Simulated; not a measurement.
# Band structure of GaP

GaP, hexagonal, space group P6₃mc (No. 186), a = 3.842 Å and c = 6.333 Å. These bands were computed with r²SCAN (a plane-wave cutoff of 500 eV and 12 × 12 × 4 k-points). Dots are the computed points. Zero is the top of the valence band.

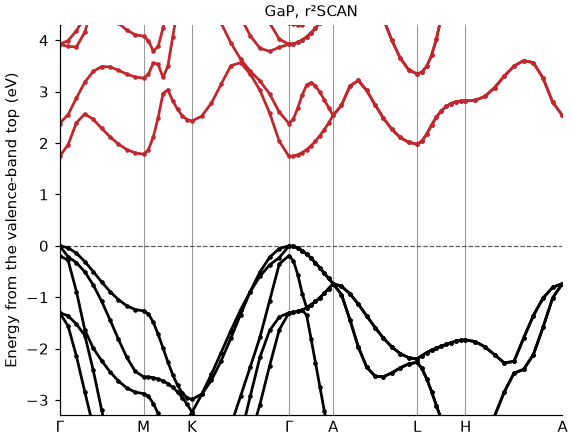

Both band edges lie at Γ on this path. The smallest gap on the path, 1.74 eV, is a vertical one to within 0.01 eV.

| point | highest filled (eV) | lowest empty (eV) | difference (eV) |
| --- | --- | --- | --- |
| Γ | 0.00 | 1.74 | 1.74 |
| M | −1.27 | 1.78 | 3.05 |
| K | −2.99 | 2.43 | 5.42 |
| A | −0.74 | 2.54 | 3.27 |
| L | −2.20 | 1.98 | 4.18 |
| H | −1.83 | 2.82 | 4.65 |

Measured cost: 12 s on 1 × NVIDIA H100 80GB HBM3 (shared by up to 6 runs) with 3 threads of AMD EPYC 7R13 (Zen 3), shared host (SCF and bands, r2SCAN, GaP, 4 atoms, k-mesh 12×12×4, cutoff 500 eV).
